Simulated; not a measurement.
# Run report: YbSn$_{2}$Pd, single-point calculation

- system: YbSn$_{2}$Pd (Cmcm, 8 atoms in the cell)
- method: DFT PBEsol, scalar-relativistic, plane waves, PAW, no spin polarisation

The structure derives from an entry of the Crystallography Open Database. Figures and captions count atoms from 1; the log counts them from 0 in places.

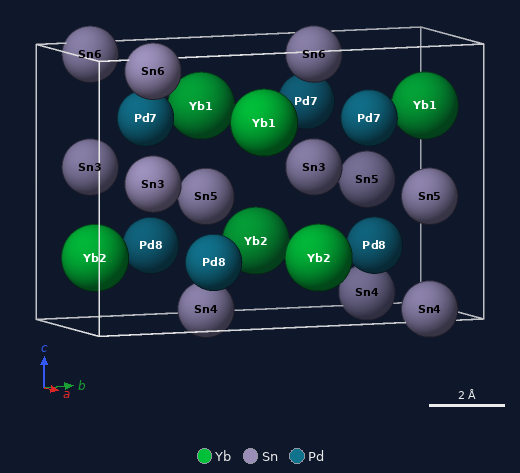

Figure 1. The structure (spheres-only view of the cell 2 times as large as that of the calculation, set on its symmetry axes, seen slightly off an axis; atoms are numbered from 1 in the order of the input). An atom can appear more than once, as a periodic image.

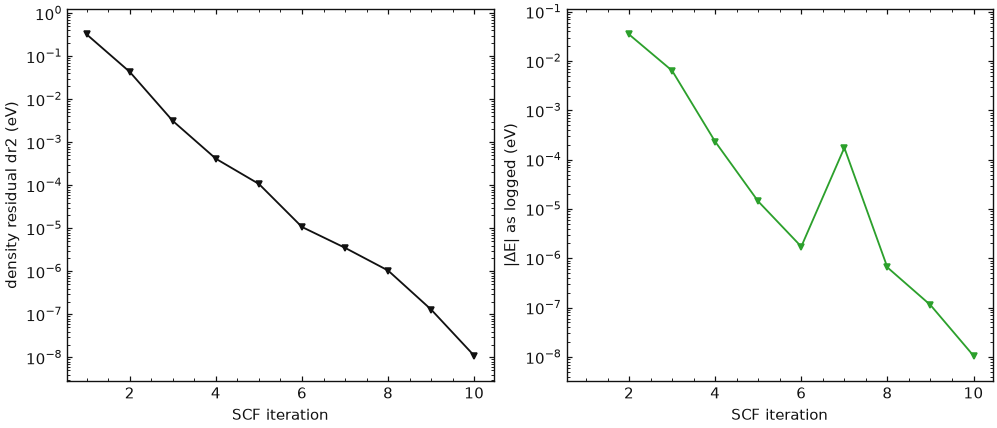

Figure 2. Convergence of the self-consistent field: density residual dr2 and size of the energy change against the SCF iteration. The residual falls at every step.

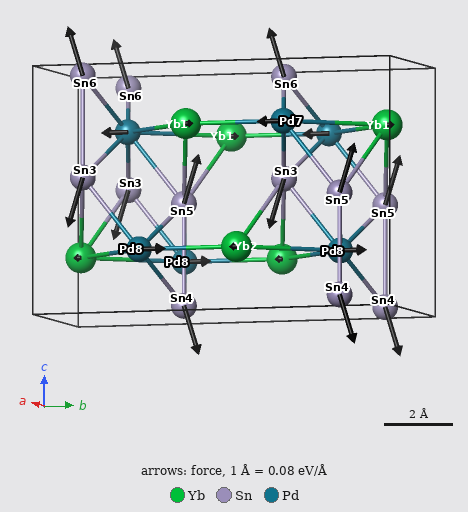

Figure 3. Forces on the atoms as black arrows (ball-and-stick view of the cell 2 times as large as that of the calculation, set on its symmetry axes, seen at an oblique angle; atoms are numbered from 1 in the order of the input). The largest act on all 4 Sn atoms (0.12 eV/Å); Pd7, Pd8 (0.07 eV/Å). The geometry is not a stationary point of this energy.

The input that produced these results follows, with the program's output.

### Input file
```yaml
crystal:
  lattice:
    - [2.21934905, -5.56141582, 0.0]
    - [2.21934905, 5.56141582, 0.0]
    - [0.0, 0.0, 7.40853227]
  atoms:
    - { symbol: Yb, position: [0.57101, 0.42899, 0.75] }
    - { symbol: Yb, position: [0.42899, 0.57101, 0.25] }
    - { symbol: Sn, position: [0.85976, 0.14024, 0.54483] }
    - { symbol: Sn, position: [0.14024, 0.85976, 0.04483] }
    - { symbol: Sn, position: [0.14024, 0.85976, 0.45517] }
    - { symbol: Sn, position: [0.85976, 0.14024, 0.95517] }
    - { symbol: Pd, position: [0.29772, 0.70228, 0.75] }
    - { symbol: Pd, position: [0.70228, 0.29772, 0.25] }
basis:
  ecutwfc: 420
kpoints:
  mp_grid: { grid: [4, 4, 4] }
hamiltonian:
  xc: pbesol
scf:
  occupations: { method: gaussian, width: 0.1 }
output:
  forces: true
  stress: true
  eigenvalues: true
```

Command:
```bash
dft run input.yaml --threads 8 --pin off --max-ram 14336MiB --backend cpu --events-out ev --progress --plain --runs-dir out
```

### Log
```
Engine: dft, aarch64-unknown-linux-gnu
Pseudopotentials: kind: paw
Pseudopotential: Yb, paw, valence charge 24, recommended cutoff 420 eV (normal), Yb.paw
Pseudopotential: Sn, paw, valence charge 14, recommended cutoff 420 eV (normal), Sn.paw
Pseudopotential: Pd, paw, valence charge 18, recommended cutoff 420 eV (normal), Pd.paw
Functional definition: PBEsol
  exchange = pbesol_x
  correlation = pbesol_c
Crystal: 8 atoms, lattice volume = 182.883 Å³
Basis set: ecut = 420 eV, 3565 PW (Γ), exchange–correlation on 90×90×100 points (8 copies of the dense FFT grid, shifted against one another)
Bands: 84, of which v1, the nominal top of the filled ones, is band 70 counted from 1 (69 counted from 0)
Symmetry: 8 space group operations
Space group: Cmcm (ITA 63), of the structure as read, at distance tolerance 5.7e-5 Å
k-points: 21 of 64
Non-local potential: Yb, projectors of the file, l = 0: 3, l = 1: 2, l = 2: 2, l = 3: 3
Non-local potential: Sn, projectors of the file, l = 0: 2, l = 1: 2, l = 2: 2, l = 3: 2
Non-local potential: Pd, projectors of the file, l = 0: 2, l = 1: 2, l = 2: 2, l = 3: 1
PAW form: soft (Blöchl's): semilocal exchange-correlation on the pseudo side does not see the compensation charge
PAW frozen core: Yb, regenerated for the run's functional, and the local potential with it (the file was generated under x = pbe(κ = 0.804, μ = 0.2195149727645171), c = pbe(β = 0.06672455060314922))
PAW frozen core: Sn, regenerated for the run's functional, and the local potential with it (the file was generated under x = pbe(κ = 0.804, μ = 0.2195149727645171), c = pbe(β = 0.06672455060314922))
PAW frozen core: Pd, regenerated for the run's functional, and the local potential with it (the file was generated under x = pbe(κ = 0.804, μ = 0.2195149727645171), c = pbe(β = 0.06672455060314922))
PAW one-centre angular grid: Yb, 590 points (default); XC on 64 Gauss nodes
PAW one-centre angular grid: Sn, 590 points (default); XC on 64 Gauss nodes
PAW one-centre angular grid: Pd, 590 points (default); XC on 64 Gauss nodes
Initial density: superposition of atomic densities (neutral atoms: chi_scale 0, normalization atom), corrected by the library's trained network
Initial wavefunctions: pseudopotential atomic-orbital guess
Functional: x = pbesol(κ = 0.804, μ = 0.12345679012345678), c = pbesol(β = 0.046)
SCF iter   1: F=—  HF=-64971.078541 eV  |F-HF|=—  |Δ(HF+E_count)|=         —  Δρ=1.23e-2  dr2=3.23e-1  ethr=1.77e-3  ⟨swp⟩=6.6  Hψ=7444  notcnv=0  defer=13
preconditioner: auto → Kerker (q_TF=auto, 2.609 Å⁻¹)  [metal: Δε(μ)=0.013 eV  Ē_g=13.931 eV  σ=0.100 eV  W_gap=0.07  n_scr=54 (ndim 8)  ℏωp=30.1 eV  f_vac=0.000  D(μ)=3.50/eV (n_scr^D=22)]
SCF iter   2: F=—  HF=-64971.043694 eV  |F-HF|=—  |Δ(HF+E_count)|=   3.48e-2  Δρ=4.17e-3  dr2=4.35e-2  ethr=2.31e-4  ⟨swp⟩=2.0  Hψ=2801  notcnv=0  defer=20
SCF iter   3: F=—  HF=-64971.037289 eV  |F-HF|=—  |Δ(HF+E_count)|=   6.40e-3  Δρ=9.36e-4  dr2=3.15e-3  ethr=3.11e-5  ⟨swp⟩=2.1  Hψ=2292  notcnv=0  defer=20
SCF iter   4: F=—  HF=-64971.037056 eV  |F-HF|=—  |Δ(HF+E_count)|=   2.33e-4  Δρ=3.97e-4  dr2=4.17e-4  ethr=2.25e-6  ⟨swp⟩=2.0  Hψ=2796  notcnv=0  defer=20
SCF iter   5: F=—  HF=-64971.037041 eV  |F-HF|=—  |Δ(HF+E_count)|=   1.43e-5  Δρ=1.96e-4  dr2=1.08e-4  ethr=2.98e-7  ⟨swp⟩=2.0  Hψ=2867  notcnv=0  defer=20
SCF iter   6: F=—  HF=-64971.037040 eV  |F-HF|=—  |Δ(HF+E_count)|=   1.73e-6  Δρ=5.71e-5  dr2=1.08e-5  ethr=7.69e-8  ⟨swp⟩=2.0  Hψ=3045  notcnv=0  defer=20
SCF iter   7: F=—  HF=-64971.036865 eV  |F-HF|=—  |Δ(HF+E_count)|=   1.75e-4  Δρ=4.09e-5  dr2=3.54e-6  ethr=7.72e-9  ⟨swp⟩=2.0  Hψ=2988  notcnv=0  defer=20
SCF iter   8: F=—  HF=-64971.036864 eV  |F-HF|=—  |Δ(HF+E_count)|=   6.55e-7  Δρ=2.36e-5  dr2=1.05e-6  ethr=2.53e-9  ⟨swp⟩=2.0  Hψ=3040  notcnv=0  defer=20
SCF iter   9: F=—  HF=-64971.036864 eV  |F-HF|=—  |Δ(HF+E_count)|=   1.13e-7  Δρ=6.46e-6  dr2=1.30e-7  ethr=7.53e-10  ⟨swp⟩=2.0  Hψ=2134  notcnv=0  defer=20
SCF iter  10: F=-64971.036864 eV  HF=-64971.036864 eV  |F-HF|=8.11e-9  |Δ(HF+E_count)|=   1.06e-8  Δρ=2.29e-6  dr2=1.10e-8  ethr=7.14e-11  ⟨swp⟩=11.2  Hψ=10102  notcnv=0
SCF 1 converged in 10 iterations: F = -64971.036864 eV  dr2 = 1.10e-8
  greatest PAW one-centre occupation: 0.999 electrons in one spin orbital (limit 2), on the Pd atom at site 7 (counted from 0), in its partial waves of l = 0
SCF converged after 10 iterations
Free energy (F): -64971.036864 eV
Harris-Foulkes:  -64971.036864 eV  (|F-HF|=8.11e-9)
Internal energy: -64971.012440 eV  (E = F + TS)
E sigma→0 (E₀):  -64971.024652 eV
Entropy (-TS):   -0.024425 eV (-3.053 meV/atom)
Fermi energy:    14.114458 eV
--- Per-component energies (eV) ---
  E_band       = -485.053704
  E_kinetic    = 2494.635544
  E_local      = -19256.503340  (includes V_loc(G=0)·N_el)
  E_nonlocal   = 1422.442578
  E_hartree    = 8965.601844
  E_xc         = -2180.274150
  E_vxc        = -1221.235482  (∫ρ·V_xc dr)
  E_paw        = -38107.865260  (= ΣΔE_a)
  E_vpaw       = -1855.601956  (= ΣTr[D̂ρ^β])
  E_aug_tail   = 0.000404  (compensation charges beyond the density's cutoff)
  E_ewald      = -18313.052855
  E_core_change = 4.002795  (= ΣΔE_core)
  E_smearing   = -0.024425  (= −TS)
  E_closure    = -0.000000  (closes the sum)
  Σ components = -64971.036864   (vs F -64971.036864, Δ=0.00e0)
--- Forces (eV/Å), atoms counted from 1 ---
  atom   1  Yb     0.00000000     0.01917017    -0.00000000
  atom   2  Yb    -0.00000000    -0.01917017     0.00000000
  atom   3  Sn    -0.00000000    -0.03742535    -0.11887004
  atom   4  Sn     0.00000000     0.03742535    -0.11887004
  atom   5  Sn     0.00000000     0.03742535     0.11887004
  atom   6  Sn    -0.00000000    -0.03742535     0.11887004
  atom   7  Pd    -0.00000000    -0.06746105    -0.00000000
  atom   8  Pd     0.00000000     0.06746105     0.00000000
  max |Σ_I F_I| component: 2.78e-17 eV/Å
--- Stress (GPa, compression-positive) ---
       -2.653323       0.000000       0.000000
        0.000000      -2.021445       0.000000
        0.000000       0.000000      -2.665524
  P = ⅓ Tr σ = -2.4468 GPa (-24.468 kbar)
--- Band table (eV; the first three rows and the last of 21) ---
  k-point 0: bands = ["-70.7161", "-70.7161", "-37.3660", "-37.3643", "-36.5091", "-36.5090", "-36.4994", "-36.4988", "-36.4154", "-36.4154", "-9.8262", "-9.7672", "-9.7595", "-9.7560", "-9.6928", "-9.6904", "-7.3409", "-7.2880", "-7.2716", "-7.2425", "-7.2407", "-7.2285", "-7.2243", "-7.2202", "-7.2138", "-7.1955", "-7.1921", "-7.1897", "-7.1730", "-7.1669", "-7.1592", "-7.1448", "-7.1428", "-7.1165", "-7.0987", "-7.0713", "3.6194", "5.8881", "6.3712", "8.6889", "9.2934", "9.4100", "9.8539", "9.8644", "10.1613", "10.5589", "10.5683", "10.8251", "10.8512", "11.3510", "11.4541", "12.2897", "12.3754", "12.4587", "13.2565", "13.6577", "13.7002", "13.7716", "13.7730", "13.7817", "13.7864", "13.8035", "13.8227", "13.8434", "13.8478", "13.8495", "13.8517", "13.8589", "13.8821", "14.4671", "14.5953", "15.1216", "15.1924", "15.8459", "15.9649", "16.1040", "16.4359", "17.4893", "17.6310", "17.9249", "18.5425", "19.2568", "19.2863", "19.5780"]
  k-point 1: bands = ["-70.7161", "-70.7161", "-37.3657", "-37.3645", "-36.5091", "-36.5090", "-36.4993", "-36.4989", "-36.4154", "-36.4154", "-9.8171", "-9.7682", "-9.7660", "-9.7605", "-9.6906", "-9.6896", "-7.3326", "-7.2881", "-7.2803", "-7.2488", "-7.2291", "-7.2283", "-7.2273", "-7.2197", "-7.2134", "-7.2124", "-7.1886", "-7.1800", "-7.1728", "-7.1623", "-7.1590", "-7.1505", "-7.1337", "-7.1182", "-7.0978", "-7.0782", "3.8012", "5.1298", "7.0595", "8.3253", "9.4116", "9.7018", "9.8790", "9.9324", "10.4199", "10.4297", "10.5944", "10.8062", "10.8950", "11.1886", "11.3446", "12.0063", "12.2986", "12.6656", "13.6030", "13.6286", "13.7460", "13.7566", "13.7583", "13.7675", "13.7866", "13.7918", "13.8282", "13.8473", "13.8491", "13.8493", "13.8577", "13.8738", "14.0994", "14.1822", "14.3124", "14.8647", "15.3995", "15.4452", "16.3250", "16.4539", "16.6027", "17.2218", "17.2421", "18.2453", "18.5555", "19.0018", "19.0823", "19.3337"]
  k-point 2: bands = ["-70.7161", "-70.7161", "-37.3651", "-37.3651", "-36.5090", "-36.5090", "-36.4991", "-36.4991", "-36.4154", "-36.4154", "-9.7940", "-9.7940", "-9.7632", "-9.7632", "-9.6888", "-9.6888", "-7.3120", "-7.3120", "-7.2650", "-7.2650", "-7.2311", "-7.2311", "-7.2193", "-7.2193", "-7.2140", "-7.2140", "-7.1871", "-7.1871", "-7.1591", "-7.1591", "-7.1582", "-7.1582", "-7.1238", "-7.1238", "-7.0911", "-7.0911", "4.3274", "4.3274", "7.7449", "7.7449", "9.5915", "9.5915", "10.1471", "10.1471", "10.4357", "10.4357", "10.6918", "10.6918", "11.0112", "11.0112", "11.5349", "11.5349", "12.7326", "12.7326", "13.1972", "13.1972", "13.7303", "13.7303", "13.7585", "13.7585", "13.7957", "13.7957", "13.8126", "13.8126", "13.8475", "13.8475", "13.8500", "13.8500", "13.8661", "13.8661", "15.3560", "15.3560", "15.7538", "15.7538", "15.7832", "15.7832", "16.9946", "16.9946", "17.6663", "17.6663", "18.1160", "18.1160", "19.3282", "19.3282"]
  k-point 20: bands = ["-70.7161", "-70.7161", "-37.3657", "-37.3657", "-36.5090", "-36.5090", "-36.4991", "-36.4991", "-36.4148", "-36.4148", "-9.7940", "-9.7940", "-9.7625", "-9.7625", "-9.6916", "-9.6916", "-7.3207", "-7.3207", "-7.2736", "-7.2736", "-7.2608", "-7.2608", "-7.2361", "-7.2361", "-7.2203", "-7.2203", "-7.1833", "-7.1833", "-7.1481", "-7.1481", "-7.1258", "-7.1258", "-7.1028", "-7.1028", "-7.0905", "-7.0905", "4.9901", "4.9901", "6.2553", "6.2553", "9.6930", "9.6930", "10.0766", "10.0766", "10.5566", "10.5566", "10.5957", "10.5957", "10.8356", "10.8356", "12.6884", "12.6884", "13.2209", "13.2209", "13.3709", "13.3709", "13.7382", "13.7382", "13.7680", "13.7680", "13.7966", "13.7966", "13.8060", "13.8060", "13.8265", "13.8265", "13.9077", "13.9077", "13.9712", "13.9712", "15.1066", "15.1066", "15.5292", "15.5292", "16.8159", "16.8159", "17.0387", "17.0387", "17.8255", "17.8255", "17.9530", "17.9530", "18.5576", "18.5576"]
```

### Key numbers

```json
{"quantity": "outcome", "value": "converged"}
{"quantity": "space group (tolerance 0.01 Å)", "value": "Cmcm (63)"}
{"quantity": "electrons treated", "value": "140"}
{"quantity": "free energy", "value": "−64971.0369 eV"}
{"quantity": "Fermi energy", "value": "14.114 eV"}
{"quantity": "gap on the k-point mesh", "value": "none (metallic)"}
{"quantity": "pressure", "value": "−2.45 GPa"}
{"quantity": "largest force (length of the vector)", "value": "0.125 eV/Å"}
{"quantity": "hardware", "value": "8 threads of Arm Neoverse V2, 24 GiB of memory available, shared host"}
{"quantity": "wall time", "value": "3 s (CPU time 21 s)"}
{"quantity": "peak memory", "value": "1.1 GiB"}
```
